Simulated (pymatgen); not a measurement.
# What a change of the lattice constants does to the lines of Li₃BN₂

Li₃BN₂, tetragonal, space group I4₁/amd (No. 141), with a = 6.632 Å and c = 10.369 Å (computed by DFT). Kinematic patterns for Co Kα₁ radiation (1.7890 Å), computed for this cell and for copies with all axes scaled by −1.0 % and +1.0 %.

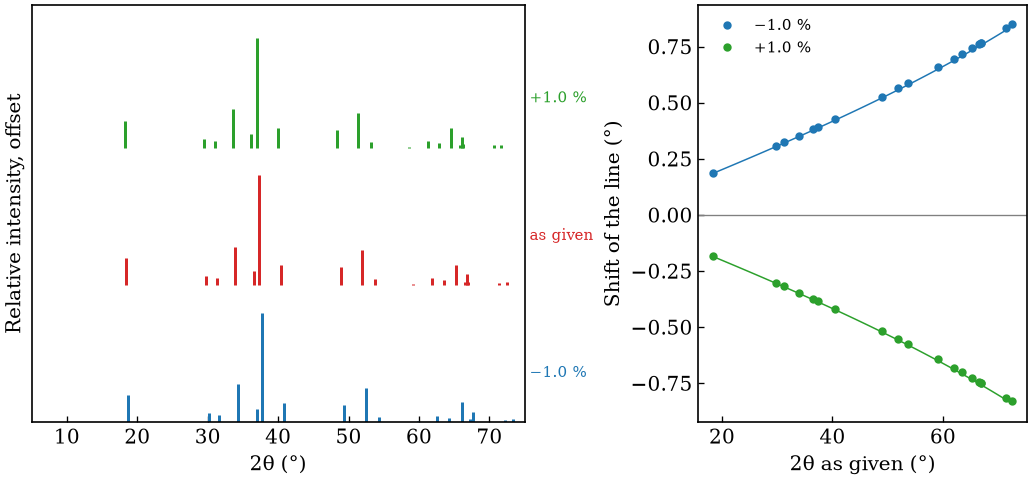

When every axis shrinks by 1.0 %, (101) at 18.43° moves by 0.19° and (305) at 72.51° by 0.85°. Differentiating Bragg's law gives Δ(2θ) = −2 tan θ · Δd/d (the curves on the right), so the same strain shifts lines at high angles most. That's why lattice constants are best taken from them. The structure is taken as given: this run doesn't tell whether it is the form that the compound takes at room conditions.

Wall times of the underlying runs (pymatgen, X-ray powder pattern, Li3BN2): 3 runs, 1.3 s each, on 1 thread of Arm Neoverse V2, shared host.
